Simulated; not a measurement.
# The crystal structure of RbMgCl₃

RbMgCl₃ (space group P6₃/mmc, No. 194), a = 7.051 Å and c = 11.810 Å. This is the relaxed structure, by PBEsol.

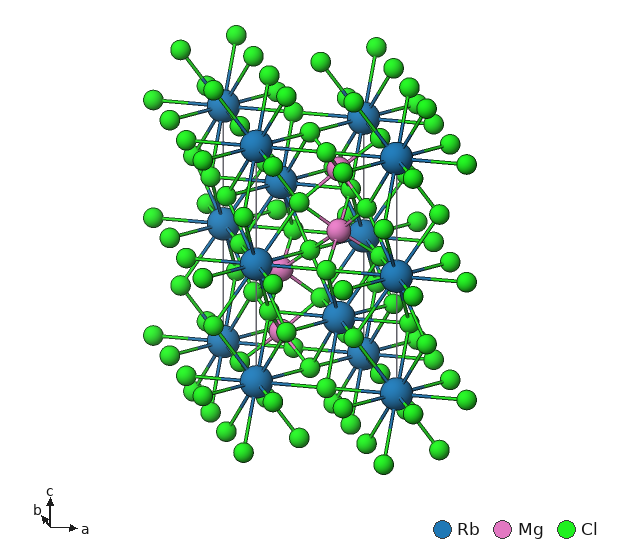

Atoms beyond the cell are drawn where they complete the neighbours of those inside.

## Questions

1. How many Cl atoms surround each Mg, and how are they arranged?
2. And seen from Cl: to which atoms is it bound?

## Answers

1. Six Cl, at the corners of an octahedron, 2.47–2.49 Å away.
2. To two Mg and four Rb.

The structure is taken as given: this run doesn't tell whether it is the form that the compound takes at room conditions.

Measured cost: 31 s on 4 threads of Arm Neoverse V2, shared host (cell relaxation, PBEsol, RbMgCl3, 20 atoms, k-mesh 5×5×3, cutoff 420 eV).
